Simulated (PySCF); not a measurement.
# A diatomic session: AlI

Aim: find the lowest electronic state of AlI, scan its bond at several levels of theory, and get bond length, wavenumber and dissociation energy from each curve.

Program: PySCF 2.14.0. Level of theory: Al def2-TZVPP, I def2-TZVPP with ECP28, scalar-relativistic core potentials. These are calculated values, not measurements.

### Step 1. The job

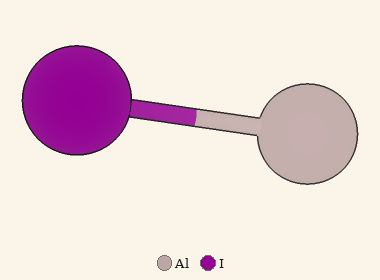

The two atoms at the starting distance (aluminium light grey, iodine purple).

A driver script around PySCF takes these settings:

```
atoms                         : Al, I
charge                        : 0
basis                         : Al def2-TZVPP, I def2-TZVPP with ECP28
Hamiltonian                   : scalar-relativistic core potentials
basis functions               : 92
electrons treated             : 38
masses in u                   : 26.9815, 126.9045
levels                        : PBE0, PBE, r²SCAN, M06-2X, MN15, M06-L, revPBE, ωB97X, HF, MP2, SCS-MP2, CCSD, CCSD(T)
grid                          : 80 radial by 434 angular points
occupations                   : held fixed by the projection of orbital angular momentum
dissociation limit            : Al + I, each in its ground configuration
starting distance in angstrom : 2.505
values of 2S to try           : 0, 2
```

The run is started by

```
$ OMP_NUM_THREADS=1 python dia.py task.json out
```

Further steps of the session: The PBE0 curve of the state that the search chose; Other states along the same grid; PBE (GGA); r²SCAN (meta-GGA); M06-2X (hybrid meta-GGA); MN15; M06-L (meta-GGA); revPBE (GGA); ωB97X; RHF (mean field); Correlated methods on the Hartree–Fock reference.

Before running it: what results should come out? Wanted: for each run, Re; ωe; De; μ.

The runs gave:

Lowest PBE0 solution found, without spin–orbit coupling: ¹Σ⁺ (singlet), closed shell. State 2 has its PBE0 minimum 2.50 eV higher. The other levels ran on the lowest alone.

| level | Re (Å) | ωe (cm⁻¹) | De (eV) | μ (D) |
| --- | --- | --- | --- | --- |
| RHF | 2.578 | 304 | 2.87 | -2.18 |
| RHF-MP2 | 2.536 | 323 | 4.08 | n/a |
| RHF-SCS-MP2 | 2.544 | 319 | 3.92 | n/a |
| RHF-CCSD | 2.545 | 319 | 3.74 | n/a |
| RHF-CCSD(T) | 2.545 | 320 | 3.87 | n/a |
| PBE | 2.570 | 304 | 4.01 | -1.72 |
| revPBE | 2.581 | 300 | 3.83 | -1.72 |
| r²SCAN | 2.552 | 312 | 3.96 | -1.58 |
| M06-L | 2.554 | 309 | 3.96 | -1.39 |
| PBE0 | 2.552 | 313 | 3.94 | -1.77 |
| MN15 | 2.550 | 307 | 4.02 | -2.01 |
| M06-2X | 2.558 | 309 | 3.88 | -2.33 |
| ωB97X | 2.546 | 314 | 3.88 | -1.83 |
| measured | 2.537102 | 316.1 | n/a | n/a |

De is counted to Al + I in their ground configurations. A positive dipole means Al(−)I(+).

Measured values: Huber and Herzberg, Constants of Diatomic Molecules, 1979.

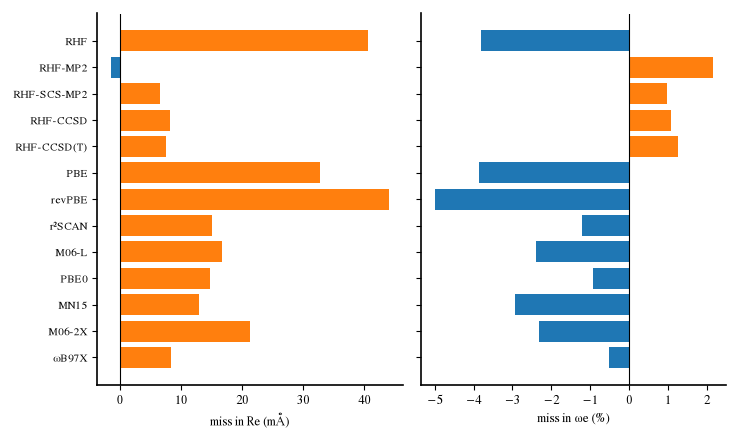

Differences in bond length and wavenumber from the measured constants.

**Reading.** Judged by the measured constants: best bond length RHF-MP2 (-1 mÅ), worst revPBE (+44 mÅ); best wavenumber ωB97X (-0.5 %), worst revPBE (-5.0 %). Of the levels with a De here, RHF gives the least (2.87 eV) and RHF-MP2 the most (4.08 eV).

Correlated steps freeze 9 core orbitals. These are scalar-relativistic numbers at best; spin–orbit coupling would shift them, the dissociation energy most.

**Sources of the measured values.**

Huber and Herzberg, Constants of Diatomic Molecules, 1979 reports, for the gas: bond length Re 2.5371 Å; harmonic wavenumber ωe 316.1 cm⁻¹.
